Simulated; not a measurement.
# Cd_S in CdS (F-43m), charge −2

One charge state (−2) of a antisite in CdS (F-43m), run in a cell of 54 host atoms with 1 S taken out and 1 Cd put in.

Calculated with an electronic-structure code; plane-wave PAW DFT, r2SCAN and PBEsol; relaxation and single points of a defect supercell at fixed charge in a uniform background.

## 1. Starting point

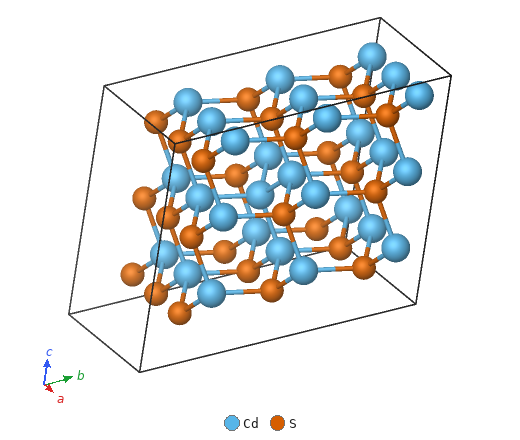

The starting structure, seen slightly off an axis (cadmium blue, sulfur orange).

The cell holds 54 atoms: 28 Cd and 26 S. Its edges and angles: a = 12.471 Å, b = 12.471 Å, c = 12.471 Å, α = 60.0°, β = 60.0°, γ = 60.0°. It derives from CdS (space group F-43m). Nearest the centre at fractional (0.250, 0.583, 0.583): Cd10 at 0.00 Å, Cd35 at 2.55 Å, Cd17 at 2.55 Å, Cd29 at 2.55 Å, Cd33 at 2.55 Å, S12 at 4.16 Å, S16 at 4.16 Å, S26 at 4.16 Å. The cell carries charge −2.

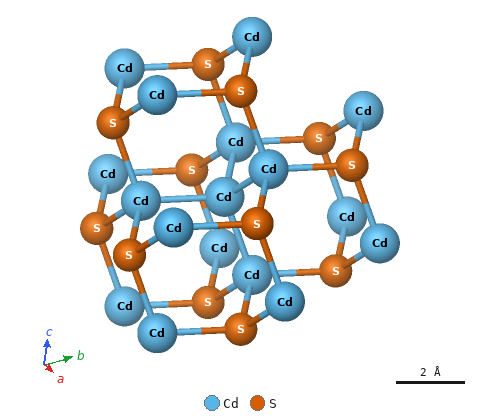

The atoms within 5 Å of the centre.

Known beforehand: the electronic dielectric constant, 6.49, and the static one, 10.34, computed on the host (DFPT, PBEsol, on the r2SCAN cell), and a cell off the functional's own equilibrium shifts the ionic part.

The cell's shortest repeat is 12.5 Å.

## 2. Geometry, r2SCAN

Each atom starts 0.05 Å or so off its site in a random direction: a symmetric start keeps its symmetry, and would miss off-centre moves and Jahn–Teller distortions. Forces are taken at one point at (¼, ¼, ¼). The cell holds 2 electrons more than the neutral one, with a uniform background that keeps it neutral on the whole.

A first try with fixed occupations did not converge (60 cycles in all, 3.3 s). This run has a Fermi–Dirac width of 0.01 eV.

The input, qm2.relax_smeared/input.yaml:

```yaml
crystal:
  lattice:
    - [0.0, 8.81802968, 8.81802968]
    - [8.81802968, 0.0, 8.81802968]
    - [8.81802968, 8.81802968, 0.0]
  atoms:
    - { symbol: Cd, position: [0.0, 0.0, 0.0] }
    - { symbol: S, position: [0.25, 0.25, 0.25] }
    - { symbol: Cd, position: [0.0, 0.0, 0.33333333] }
    - { symbol: S, position: [0.25, 0.25, 0.58333333] }
    - { symbol: Cd, position: [0.0, 0.0, 0.66666667] }
    - { symbol: S, position: [0.25, 0.25, 0.91666667] }
    - { symbol: Cd, position: [0.0, 0.33333333, 0.0] }
    - { symbol: S, position: [0.25, 0.58333333, 0.25] }
    - { symbol: Cd, position: [0.0, 0.33333333, 0.33333333] }
    - { symbol: Cd, position: [0.25, 0.58333333, 0.58333333] }
    - { symbol: Cd, position: [0.0, 0.33333333, 0.66666667] }
    - { symbol: S, position: [0.25, 0.58333333, 0.91666667] }
    - { symbol: Cd, position: [0.0, 0.66666667, 0.0] }
    - { symbol: S, position: [0.25, 0.91666667, 0.25] }
    - { symbol: Cd, position: [0.0, 0.66666667, 0.33333333] }
    - { symbol: S, position: [0.25, 0.91666667, 0.58333333] }
    - { symbol: Cd, position: [0.0, 0.66666667, 0.66666667] }
    - { symbol: S, position: [0.25, 0.91666667, 0.91666667] }
    - { symbol: Cd, position: [0.33333333, 0.0, 0.0] }
    - { symbol: S, position: [0.58333333, 0.25, 0.25] }
    - { symbol: Cd, position: [0.33333333, 0.0, 0.33333333] }
    - { symbol: S, position: [0.58333333, 0.25, 0.58333333] }
    - { symbol: Cd, position: [0.33333333, 0.0, 0.66666667] }
    - { symbol: S, position: [0.58333333, 0.25, 0.91666667] }
    - { symbol: Cd, position: [0.33333333, 0.33333333, 0.0] }
    - { symbol: S, position: [0.58333333, 0.58333333, 0.25] }
    - { symbol: Cd, position: [0.33333333, 0.33333333, 0.33333333] }
    - { symbol: S, position: [0.58333333, 0.58333333, 0.58333333] }
    - { symbol: Cd, position: [0.33333333, 0.33333333, 0.66666667] }
    - { symbol: S, position: [0.58333333, 0.58333333, 0.91666667] }
    - { symbol: Cd, position: [0.33333333, 0.66666667, 0.0] }
    - { symbol: S, position: [0.58333333, 0.91666667, 0.25] }
    - { symbol: Cd, position: [0.33333333, 0.66666667, 0.33333333] }
    - { symbol: S, position: [0.58333333, 0.91666667, 0.58333333] }
    - { symbol: Cd, position: [0.33333333, 0.66666667, 0.66666667] }
    - { symbol: S, position: [0.58333333, 0.91666667, 0.91666667] }
    - { symbol: Cd, position: [0.66666667, 0.0, 0.0] }
    - { symbol: S, position: [0.91666667, 0.25, 0.25] }
    - { symbol: Cd, position: [0.66666667, 0.0, 0.33333333] }
    - { symbol: S, position: [0.91666667, 0.25, 0.58333333] }
    - { symbol: Cd, position: [0.66666667, 0.0, 0.66666667] }
    - { symbol: S, position: [0.91666667, 0.25, 0.91666667] }
    - { symbol: Cd, position: [0.66666667, 0.33333333, 0.0] }
    - { symbol: S, position: [0.91666667, 0.58333333, 0.25] }
    - { symbol: Cd, position: [0.66666667, 0.33333333, 0.33333333] }
    - { symbol: S, position: [0.91666667, 0.58333333, 0.58333333] }
    - { symbol: Cd, position: [0.66666667, 0.33333333, 0.66666667] }
    - { symbol: S, position: [0.91666667, 0.58333333, 0.91666667] }
    - { symbol: Cd, position: [0.66666667, 0.66666667, 0.0] }
    - { symbol: S, position: [0.91666667, 0.91666667, 0.25] }
    - { symbol: Cd, position: [0.66666667, 0.66666667, 0.33333333] }
    - { symbol: S, position: [0.91666667, 0.91666667, 0.58333333] }
    - { symbol: Cd, position: [0.66666667, 0.66666667, 0.66666667] }
    - { symbol: S, position: [0.91666667, 0.91666667, 0.91666667] }
  host:
    repeats: [3, 3, 3]
    atoms:
      - { symbol: Cd, position: [0.0, 0.0, 0.0] }
      - { symbol: S, position: [0.75, 0.75, 0.75] }
total_charge: -2
basis:
  ecutwfc: 500
  xc_grid: 2
hamiltonian:
  xc: r2scan
  pseudopotentials: { kind: paw, paw: { folder: soft_1 } }
kpoints:
  mp_grid: { grid: [1, 1, 1], shift: [0.25, 0.25, 0.25] }
scf:
  occupations: { method: fermi_dirac, width: 0.01 }
  max_iter: 60
output:
  forces: true
  charged_corrections:
    epsilon: 6.49
    static_epsilon: 10.34
    defect_position: [0.25, 0.583333, 0.583333]
relax:
  f_tol: 0.02
  max_steps: 80
  random_displacement: { amplitude: 0.05, seed: 1303 }
checkpoint:
  write: "../qm2.relax_smeared.run"
  compress: false
  write_wavefunctions: true
  write_every: 100000
```

Command:

```bash
dft run input.yaml --threads 32 --pin off --max-ram 56524MiB --backend cuda --events-out ev --progress --plain --runs-dir out --max-vram 78GiB
```

Log:

```text
Engine: dft, aarch64-unknown-linux-gnu
[...]
Pseudopotential: Cd, paw, valence charge 20, recommended cutoff 500 eV (meta_gga), soft_1/Cd.paw
Pseudopotential: S, paw, valence charge 6, recommended cutoff 500 eV (meta_gga), soft_1/S.paw
Functional definition: r2SCAN
[...]
Crystal: 54 atoms, lattice volume = 1371.338 Å³
Basis set: ecut = 500 eV, 34717 PW (Γ), exchange–correlation on 192×192×192 points (8 copies of the dense FFT grid, shifted against one another)
Bands: 431, of which v1, the nominal top of the filled ones, is band 359 counted from 1 (358 counted from 0)
[...]
k-points: 1
[...]
Functional: x = r2scan, c = r2scan; τ floored in thin density (d = 2e-4 eV/Å³)
[...]
preconditioner: auto → LDOS  [insulator: Δε(μ)=0.067 eV  Ē_g=11.962 eV  σ=0.010 eV  W_gap=0.93  n_scr=330 (ndim 8)  ℏωp=22.3 eV  f_vac=0.126  D(μ)=13.32/eV (n_scr^D=58)  ε∞_Penn≈4.5  β→1.0]
[...]
SCF 5 converged in 7 iterations: F = -255082.367003 eV  dr2 = 5.32e-6
[...]
SCF 8 converged in 7 iterations: F = -255082.603836 eV  dr2 = 1.51e-6
[...]
relax step   9: F+E_penalty+E_count = -255082.64756249 eV  Δ(F+E_penalty+E_count) = -1.265e-2 eV  max|allowed force component| = 4.504e-2 eV/Å  Δτ_max = 0.0932 Å  (8 SCF iters, accepted)
[... the SCF cycles and remarks between the steps are left out from here to the last step ...]
relax step  12: F+E_penalty+E_count = -255082.65435499 eV  Δ(F+E_penalty+E_count) = -2.896e-3 eV  max|allowed force component| = 4.344e-2 eV/Å  Δτ_max = 0.0663 Å  (8 SCF iters, accepted)
[...]
SCF 20 converged in 7 iterations: F = -255082.663144 eV  dr2 = 4.67e-8
[...]
relax step  21: F+E_penalty+E_count = -255082.66417510 eV  Δ(F+E_penalty+E_count) = -5.178e-4 eV  max|allowed force component| = 3.518e-3 eV/Å  Δτ_max = 0.0166 Å  (7 SCF iters, accepted)
[...]
--- Relaxed structure (21 steps of the walk, 16 accepted, 0 SCFs on fresh bases) ---
[...]
```

Run time: 20 s. Hardware: 1 × NVIDIA GB200 with 32 threads of Arm Neoverse V2, shared host; peak memory 2.2 GiB; 59 s of CPU time.

Step by step:

```
step  energy less that of the first step (eV)  largest force component (eV/Å)
   1                                   0.0000                          1.0718
   2                                  -0.8351                          0.2079
   3                                  -0.9330                          0.1995
   4                                  -1.0800                          0.3806
   5                                  -1.2314                          0.4016
   6                                  -1.4096                          0.2464
   7                                  -1.4993                          0.1200
   8                                  -1.4683                          0.1590
   9                                  -1.5120                          0.0450
  10                                  -1.5148                          0.0231
  11                                  -1.5159                          0.0200
  12                                  -1.5188                          0.0434
  13                                  -1.5125                          0.1319
  14                                  -1.5243                          0.0480
  15                                  -1.5251                          0.0571
  16                                  -1.5132                          0.1700
  17                                  -1.5271                          0.0464
  18                                  -1.5219                          0.0996
  19                                  -1.5281                          0.0290
  20                                  -1.5276                          0.0320
  21                                  -1.5286                          0.0035
```

Relaxation steps 8, 13, 16, 18, 20 were tried and not accepted.

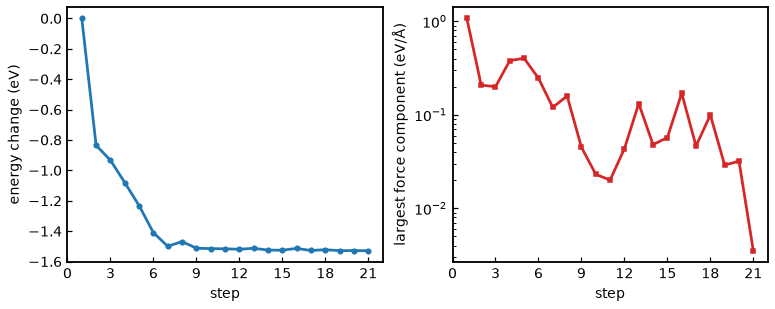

Energy and largest force along the relaxation.

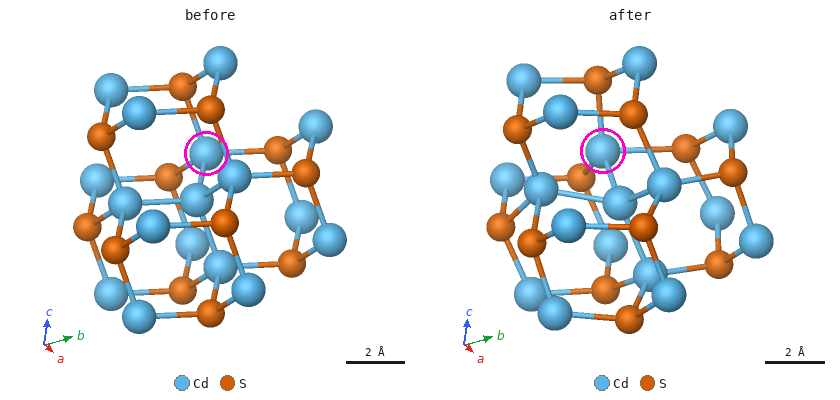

Before and after: the atoms that start within 5 Å of the centre. Cd17, which moves most, is ringed if it is among them.

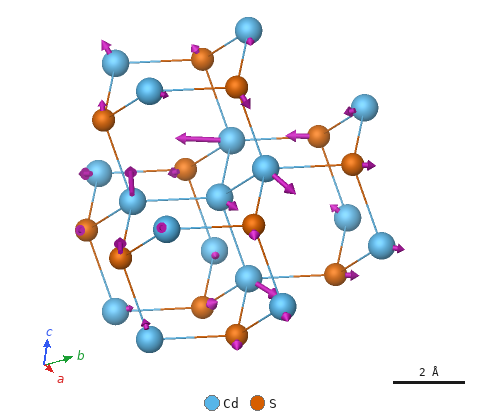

Displacements in the relaxation from the typed sites near the centre, exaggerated, the mean shift taken out; the longest in the cell stands for 0.75 Å.

The atoms that moved most (Å, from the sites as typed, ahead of the random displacement, the mean shift of all atoms taken out):

```
atom      dx      dy      dz  length
Cd17  -0.393   0.358  -0.535   0.754
Cd29   0.352  -0.388  -0.527   0.743
Cd35  -0.047  -0.046   0.522   0.526
Cd33   0.025   0.025   0.522   0.523
 S52  -0.215   0.191  -0.278   0.400
 S22   0.191  -0.215  -0.277   0.399
Cd11  -0.128  -0.126  -0.258   0.314
 S40  -0.108  -0.107  -0.250   0.292
```

The largest force component ends at 0.0035 eV/Å, within the tolerance of 0.02 eV/Å. The energy fell by 1.53 eV, counted from the randomly displaced start.

Neighbours of Cd10 at the end:

```
atom  distance (Å)
Cd35         2.673
Cd33         2.693
Cd17         2.720
Cd29         2.722
 S52         3.900
 S22         3.907
  S8         3.943
 S12         3.999
```

## 3. Single point

Defect states can disperse in a cell of this size, so the energy is taken again at a 2×2×2 shifted mesh, on the relaxed structure. This run also reports how far each state near the gap is spread.

The sampling is now a 2×2×2 shifted mesh.

The input, qm2.point/input.yaml:

```yaml
crystal:
  checkpoint: "../qm2.relax_smeared.run"
  host: checkpoint
total_charge: -2
basis:
  ecutwfc: 500
  xc_grid: 2
hamiltonian:
  xc: r2scan
  pseudopotentials: { kind: paw, paw: { folder: soft_1 } }
kpoints:
  mp_grid: { grid: [2, 2, 2], shift: [0.5, 0.5, 0.5] }
scf:
  occupations: { method: fermi_dirac, width: 0.01 }
  max_iter: 60
output:
  forces: true
  eigenvalues: true
  charged_corrections:
    epsilon: 6.49
    static_epsilon: 10.34
    defect_position: [0.25, 0.583333, 0.583333]
  eigenstates: { localisation: true }
  populations: true
checkpoint:
  read: "../qm2.relax_smeared.run"
  write: "../qm2.point.run"
  compress: false
  write_wavefunctions: false
  write_every: 100000
```

Log:

```text
crystal.checkpoint: the structure is that of <dir>, a `relax` run, at its step 21: its result, under r2scan at a charge of -2 e; 54 atoms read, 0 with a starting moment; crystal.structure_sha256 for t [...]
[...]
Crystal: 54 atoms, lattice volume = 1371.338 Å³
Basis set: ecut = 500 eV, 34717 PW (Γ), exchange–correlation on 192×192×192 points (8 copies of the dense FFT grid, shifted against one another)
Bands: 431, of which v1, the nominal top of the filled ones, is band 359 counted from 1 (358 counted from 0)
[...]
SCF iter   2: F=—  HF=-255083.774692 eV  |F-HF|=—  |Δ(HF+E_count)|=   1.26e-1  Δρ=1.11e-3  dr2=8.38e-2  dr2_τ=1.62e-3  ethr=9.87e-5  ⟨swp⟩=4.2  Hψ=2290  notcnv=0  defer=64
[...]
SCF iter   7: F=—  HF=-255083.777850 eV  |F-HF|=—  |Δ(HF+E_count)|=   6.82e-7  Δρ=9.22e-6  dr2=1.13e-6  dr2_τ=8.72e-8  ethr=2.01e-9  ⟨swp⟩=2.0  Hψ=2819  notcnv=0  defer=255
SCF iter   8: F=—  HF=-255083.777850 eV  |F-HF|=—  |Δ(HF+E_count)|=   3.48e-7  Δρ=2.90e-6  dr2=1.45e-7  dr2_τ=7.40e-9  ethr=1.57e-10  ⟨swp⟩=2.0  Hψ=2809  notcnv=0  defer=255
[...]
SCF 1 converged in 9 iterations: F = -255083.777850 eV  dr2 = 1.39e-8
[...]
SCF converged after 9 iterations
[...]
--- Löwdin populations: 54 sites ---
[...]
spilling = 0.008242 (of n_electrons = 718.000000)
[...]
```

Wall time 4.4 s (1 × NVIDIA GB200 with 32 threads); peak memory 2.9 GiB.

Under r2SCAN at a 2×2×2 shifted mesh the largest force component on this structure is 0.33 eV/Å, so it isn't at rest in these settings.

From eigenstates.tsv, first k-point; energies on the run's zero. The participation number counts the atoms that a state is spread over, of 54; bands count from 0.

```
spin  band  energy (eV)  occupation  participation  largest share on  share
both   353        6.016        2.00           31.0               S38   0.06
both   354        6.063        2.00           33.1              Cd10   0.07
both   355        6.284        2.00           34.8               S52   0.04
both   356        6.284        2.00           34.7               S40   0.04
both   357        8.004        2.00           12.2              Cd10   0.18
both   358        8.487        2.00           49.3              Cd10   0.04
both   359        9.116        0.00           13.1              Cd10   0.18
both   360        9.518        0.00           11.9              Cd10   0.19
both   361        9.701        0.00           44.1              Cd43   0.04
both   362        9.869        0.00           35.2              Cd41   0.09
both   363        9.995        0.00           40.4               Cd7   0.06
```

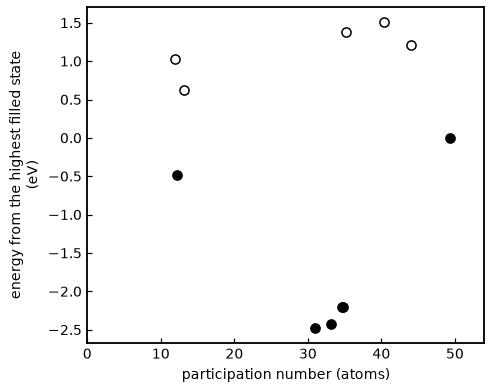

States next to the filling edge at the first k-point: energy against spread. Filled marks are occupied, open marks empty.

Under r2SCAN at the first k-point of a 2×2×2 shifted mesh, the highest filled state is spread over 49 of 54 atoms, and the lowest empty one, 0.63 eV above it, is spread over 13 of 54 atoms.

## 4. Single point on the relaxed structure, PBEsol

PBEsol on the same structure is run to see how far the result rests on the functional, though not on the errors that semilocal functionals share.

The input, qm2.pbesol/input.yaml:

```yaml
crystal:
  checkpoint: "../qm2.relax_smeared.run"
  host: checkpoint
total_charge: -2
basis:
  ecutwfc: 420
  xc_grid: 2
hamiltonian:
  xc: pbesol
  pseudopotentials: { kind: paw, paw: { folder: soft_1 }, xc_functional: pbe }
kpoints:
  mp_grid: { grid: [2, 2, 2], shift: [0.5, 0.5, 0.5] }
scf:
  occupations: { method: fermi_dirac, width: 0.01 }
  max_iter: 60
output:
  forces: true
  eigenvalues: true
  charged_corrections:
    epsilon: 6.49
    static_epsilon: 10.34
    defect_position: [0.25, 0.583333, 0.583333]
checkpoint:
  write: "../qm2.pbesol.run"
  compress: false
  write_wavefunctions: false
  write_every: 100000
```

Log:

```text
[...]
Crystal: 54 atoms, lattice volume = 1371.338 Å³
Basis set: ecut = 420 eV, 26813 PW (Γ), exchange–correlation on 180×180×180 points (8 copies of the dense FFT grid, shifted against one another)
Bands: 431, of which v1, the nominal top of the filled ones, is band 359 counted from 1 (358 counted from 0)
[...]
SCF iter   2: F=—  HF=-252176.580873 eV  |F-HF|=—  |Δ(HF+E_count)|=    2.66e0  Δρ=1.28e-2  dr2=3.08e0  ethr=2.30e-3  ⟨swp⟩=2.5  Hψ=2008  notcnv=0  defer=259
[...]
automatic band count: iteration 3 solves 416 bands in place of 431: the levels show a gap, and the empty bands left out lie too high to hold charge; the band table lists the bands solved (type scf.n_e [...]
[...]
SCF iter   8: F=—  HF=-252176.040313 eV  |F-HF|=—  |Δ(HF+E_count)|=   1.80e-2  Δρ=1.72e-5  dr2=6.02e-6  ethr=7.65e-9  ⟨swp⟩=2.0  Hψ=2726  notcnv=0  defer=203
SCF iter   9: F=—  HF=-252176.040316 eV  |F-HF|=—  |Δ(HF+E_count)|=   3.53e-6  Δρ=5.90e-6  dr2=5.20e-7  ethr=8.38e-10  ⟨swp⟩=2.0  Hψ=2799  notcnv=0  defer=203
[...]
SCF 1 converged in 11 iterations: F = -252176.040317 eV  dr2 = 1.37e-8
[...]
SCF converged after 11 iterations
[...]
```

It took 2.8 s on 1 × NVIDIA GB200 with 32 threads; peak memory 1.4 GiB.

Under PBEsol at a 2×2×2 shifted mesh the largest force component on this structure is 0.24 eV/Å, so it isn't at rest in these settings. Filled and empty levels lie 0.17 eV apart.

From the caveats of place-levels on the r2SCAN run of this state at a 2×2×2 shifted mesh, each cut to its opening words:

- charge −2: how wide its charge is, is not read beside other atoms or cores, and a band state would take no correction
- charge −2: a band-filling correction moves a carrier to the host's band edge, which changes its energy by -1.775 eV
- charge −2: its alignment with the host at atomic sites is doubtful: the mean over the far sites moves by +0.0707 eV from their farther parts to their nearer, more than [...]
- charge −2: the host's ions (past the first shell or, of a walk that freed a part, those that it held) aren't shown at rest: they stand up to 0.407 Å off their sites, 0.61 [...]

## 5. Summary of results

```
charge                                                                 : −2
total moment                                                           : none, the run has no spin polarisation
energy gained in the first finished relaxation of this state as set up : 1.53 eV, from the randomly displaced start
largest displacement from the ideal sites (r2SCAN)                     : 0.75 Å
neighbours of Cd10 (r2SCAN)                                            : Cd 2.67, Cd 2.69, Cd 2.72, Cd 2.72, S 3.90, S 3.91, S 3.94 Å
move of Cd10 off its site                                              : 0.24 Å
highest filled state at the first k-point                              : spread over 49 of 54 atoms
lowest empty state at the first k-point                                : 0.63 eV above it, spread over 13 of 54 atoms
```

**Reading.** At charge −2 the cell relaxes by 1.53 eV from its start (a figure that depends in part on that start) in its first finished relaxation; after the last one (r2SCAN) atoms stand up to 0.75 Å from the ideal sites; at the first k-point the highest filled state is spread over 49 of 54 atoms and the lowest empty one lies 0.63 eV above it. place-levels (r2SCAN) holds charge −2 at 0 μB (lowest) and 2 μB (0.30 eV over the lowest), and puts (−1/−2) at 1.54 eV (with band filling) (no change of the lowest state) above the valence top, with a gap of 1.54 eV. The energy fell by 1.529 eV from the randomly displaced start; against the sites as typed, Cd17 ends farthest off, by 0.75 Å, once the mean shift is taken out. Under r2SCAN at a 2×2×2 shifted mesh the largest force component on this structure is 0.33 eV/Å, so it isn't at rest in these settings. Against a neutral run at the same places, place-levels reads the difference in charge as wide (2.43 Å where it is widest against the cell, wide from 1.76 Å); the carrier so read can be that of either run. Under r2SCAN at a 2×2×2 shifted mesh, the place-levels run that reads this state adds a band-filling term of -1.77 eV, which it does where it finds carriers beyond a band edge of the host. Fixed occupations did not converge here, and a width of 0.01 eV did. What this leaves open: r2SCAN makes the gap too small and tends to spread out bound carriers; spin–orbit coupling, which can matter with heavy atoms, is left out; force components of up to 0.33 eV/Å remain in a run at the final settings.

[Logs are printed without paths, hosts, clocks, repeated set-up lines and the standing remarks that a program may print on its own settings, such as how far it seeks lower states.]

[Hosts, paths, dates, database ids (printed as entryN), source tags and the programs' standing remarks are cut or masked in the printed files.]

[A defect's name tells the site on which it was built; relaxed atoms can leave that site.]

[For some hosts the program warned that the k-mesh of the response run may be too coarse for force constants and the static dielectric constant; such warnings are not shown here.]
